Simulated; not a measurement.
**YTlO$_{2}$: densities and their changes**

Space group R-3m; the calculation finds a residual pressure of about −3 GPa at this fixed cell. The cell comes from a database of computed structures, not from a measurement.

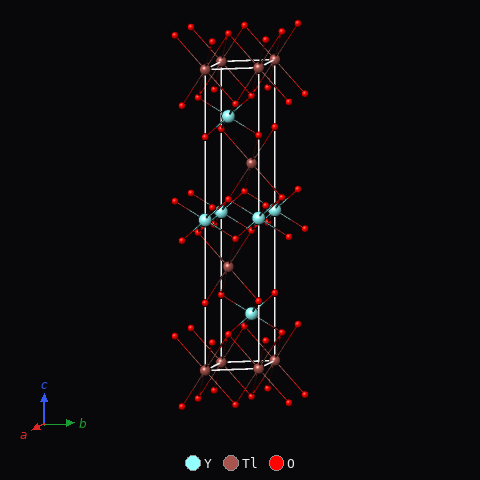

The conventional cell.

Input file:

```
crystal:
  lattice:
    - [-1.7562310296, 3.0418813731, 0.0]
    - [-3.5124620592, 0.0, 0.0]
    - [-1.7562310296, 1.0139604577, 6.5005652869]
  atoms:
    - { symbol: "Y", position: [0.5, 0.5, 0.5] }
    - { symbol: Tl, position: [0.0, 0.0, 0.0] }
    - { symbol: O, position: [0.224317, 0.224317, 0.327049] }
    - { symbol: O, position: [0.775683, 0.775683, 0.672951] }
basis:
  ecutwfc: 500
  fft_grid_basis: typed
kpoints:
  mp_grid: { grid: [9, 9, 10] }
hamiltonian:
  xc: r2scan
  pseudopotentials: { kind: paw }
scf:
  occupations: { method: gaussian, width: 0.05 }
output:
  forces: true
  stress: true
  eigenvalues: true
  bader: true
  write_density: true
  volumetric_format: npy
  elf: true
```

Command:

```sh
dft run input.yaml --threads 1 --pin off --max-ram 2560MiB --backend cpu --events-out ev --progress --plain --runs-dir out
```

The picture shows the conventional cell (a = 3.51 Å, b = 3.51 Å, c = 19.50 Å, α = 90.00°, β = 90.00°, γ = 120.00°).

All numbers below come from DFT r2SCAN, scalar-relativistic, plane waves, PAW.

Core electrons are frozen (PAW), so the maps are meaningful between the atoms, not at the nuclei.

## 1. Bonding charge

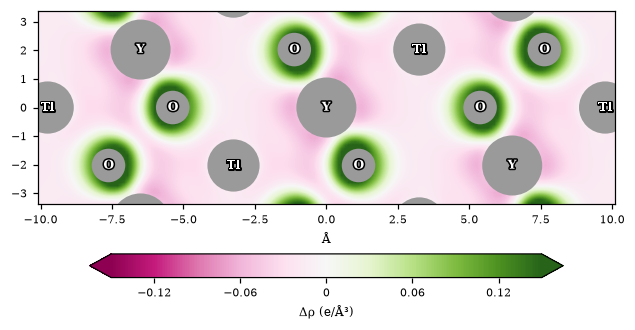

*Density of the crystal less the sum of free-atom densities: a map on the (110) plane of the conventional cell, with grey discs over the atomic cores. Cores are masked to 1.0 Å (Y), 0.9 Å (Tl) and 0.6 Å (O).*

Read the map: where is density gained and where lost?

Answer. O–Y (2.32 Å): Δρ is +0.03 e/Å³ at the midpoint (close to a masked core, so read it with care).
Y–Y (3.51 Å): Δρ is −0.03 e/Å³ at the midpoint (this contact isn't in the plane drawn).
Tl–Tl (3.51 Å): Δρ is −0.015 e/Å³ at the midpoint (this contact isn't in the plane drawn).
Over the whole cell, outside the masked cores, the largest gain lies at the edge of the masked core of O, and the largest loss, 0.06 e/Å³, lies 1.2 Å from an yttrium nucleus and 1.9 Å from an oxygen one.
In all about 0.30 e an atom is rearranged against the free atoms.
Bader charges: Y +2.19, Tl +0.64 and O −1.42 e.

## 2. States by energy

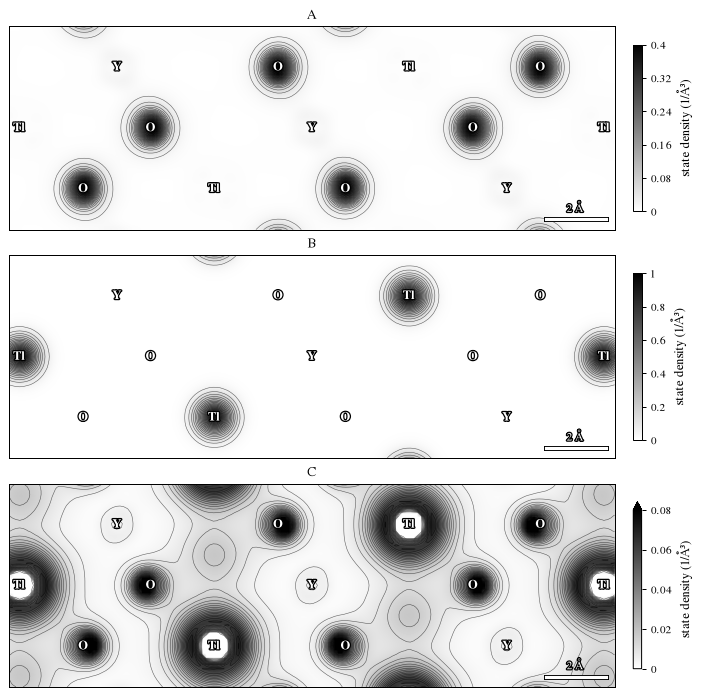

YTlO$_{2}$: densities of the states in three energy windows, on the (110) plane of the conventional cell.

Match the panels to the energy ranges (zero at the valence-band maximum): −11.0 to −10.4 eV, −6.8 to −3.9 eV and −2.3 to −1.2 eV.

Answer. Panel A: −2.3 to −1.2 eV, the middle third of the upper valence band, mainly O 2p (85 %).
Panel B: −11.0 to −10.4 eV, a separate group of bands, mainly Tl 5d (over 95 %).
Panel C: −6.8 to −3.9 eV, a separate group of bands, mainly Tl 6s (55 %), O 2p (20 %) and Tl 6p (10 %).
The characters are Löwdin shares on a minimal set of atomic orbitals.

## 3. Doping

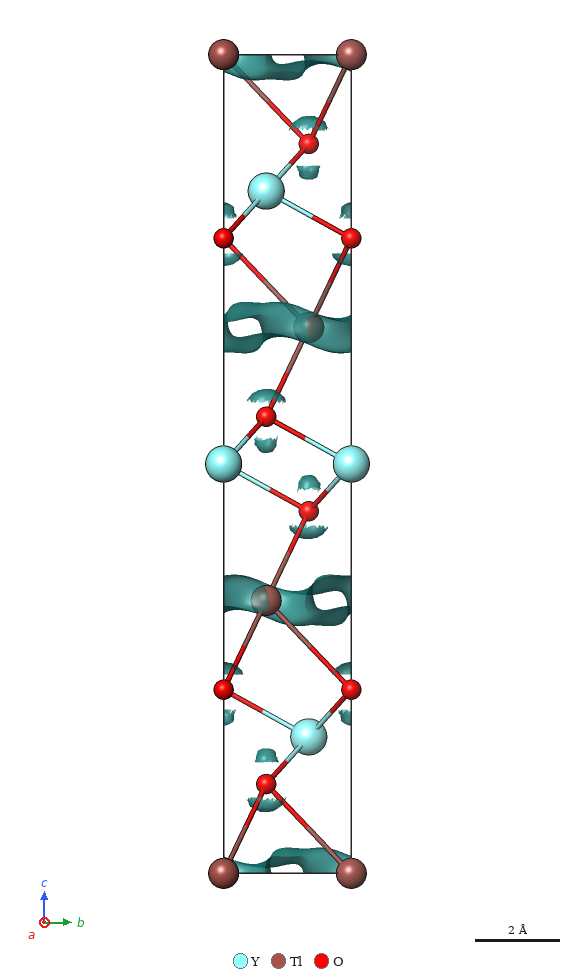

Where the extra electron sits when 0.1 electron is added to the 4-atom cell of the calculation (uniform compensating background, atoms fixed); the change of density for each carrier, counted positive where the carrier is: teal surfaces at +0.04, none at −0.04 1/Å³, in the conventional cell seen along the a axis (the regions close to the nuclei are left out). Cores are masked to 1.0 Å (Y), 0.9 Å (Tl) and 0.6 Å (O).

On which atoms does the carrier sit?

Answer. Summed over atomic cells sized by the Bader volumes, the added electron divides as Tl about 55 %, O about 30 % and Y about 10 %; the most favoured element is Tl, which fills 35 % of the volume.
- Over the whole cell, outside the cores, it is densest 1.5 Å from a thallium nucleus.
- The counter-flow of charge adds up to under 0.1 e for each carrier.
- These are shares of the net change, screening included; the states that take the carrier can be more concentrated.

## 4. Change of volume

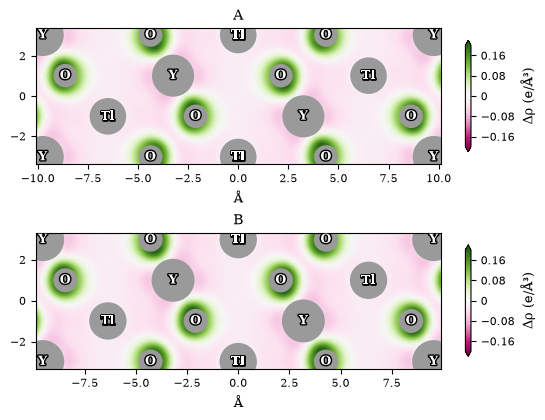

YTlO$_{2}$: deformation density on the (110) plane of the conventional cell at two volumes, with the same fractional coordinates and one colour scale. Grey discs cover the cores. Panel B has 94 % of the volume of panel A.

How do bonds, bonding charge and pressure respond to this change of volume?

Answer. The pressure is −2.9 GPa in A and 3.9 GPa in B. Bader charges in A: Y +2.19, Tl +0.64 and O −1.42 e; in B: Y +2.17, Tl +0.64 and O −1.41 e. The rearranged charge is 0.30 e an atom in A and 0.29 e in B.

## 5. Putting it together

Charge passes from Y (Pauling electronegativity 1.22, the largest loss an atom) to O (3.44, the largest gain), the direction that the scale predicts; the Bader charges fall short of whole formal charges, as they usually do. The electron favours Tl (55 % of it on 35 % of the volume), in line with the bottom of the conduction band, which is mainly Tl 6p. A carrier enters the states at the band edge, and screening then spreads part of it over the cell. The two pressures give a mean stiffness −ΔP/Δln V of about 111 GPa over this range, with the atoms held at their fractional positions.

Run times: 120 s (base cell), 64 s (state densities), 120 s (electron) and 2.1 min (scaled cell), on 1 thread of Arm Neoverse N1, on a shared host.
